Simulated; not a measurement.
# Majority and minority states of EuGa₂

EuGa₂, hexagonal, space group P6/mmm (No. 191); a = 4.345 Å and c = 4.520 Å. Calculated with the LDA+U functional (a plane-wave cutoff of 420 eV and 12 × 12 × 10 k-points); the density of states was taken on 18 × 18 × 12 k-points. An effective U acts on Eu f (6 eV). Moments: Eu 7.0 μB, on a single atom of the cell; whether another order lies lower isn't shown here.

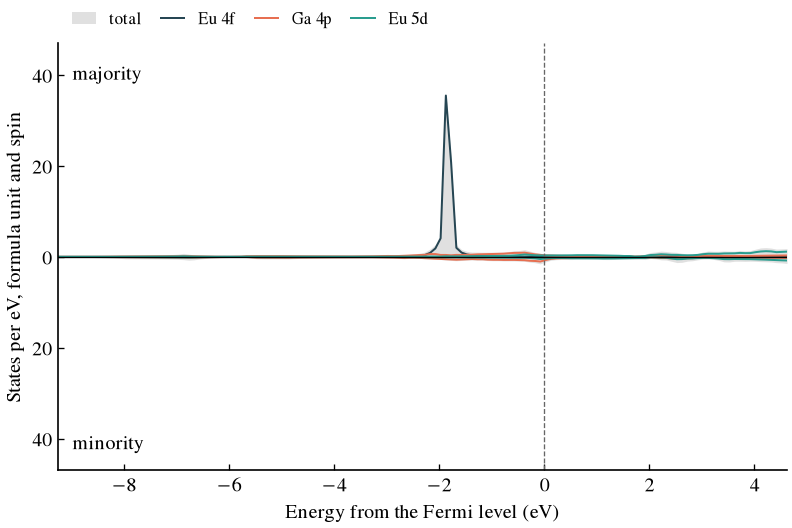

Filled majority states outnumber filled minority ones by 7.26 per formula unit: that is the net spin moment in μB. At the Fermi level the two spins have 0.71 (majority) and 1.2 (minority) states per eV and formula unit. Minority states prevail there.

Cost of the run (SCF, bands and DOS, LDA+U, spin-polarised, EuGa2, 3 atoms, k-mesh 12×12×10, cutoff 420 eV, dense mesh 18×18×12): 26 s of wall time on 4 threads of Intel Xeon Platinum 8581C at 2.10GHz (Emerald Rapids), shared host.
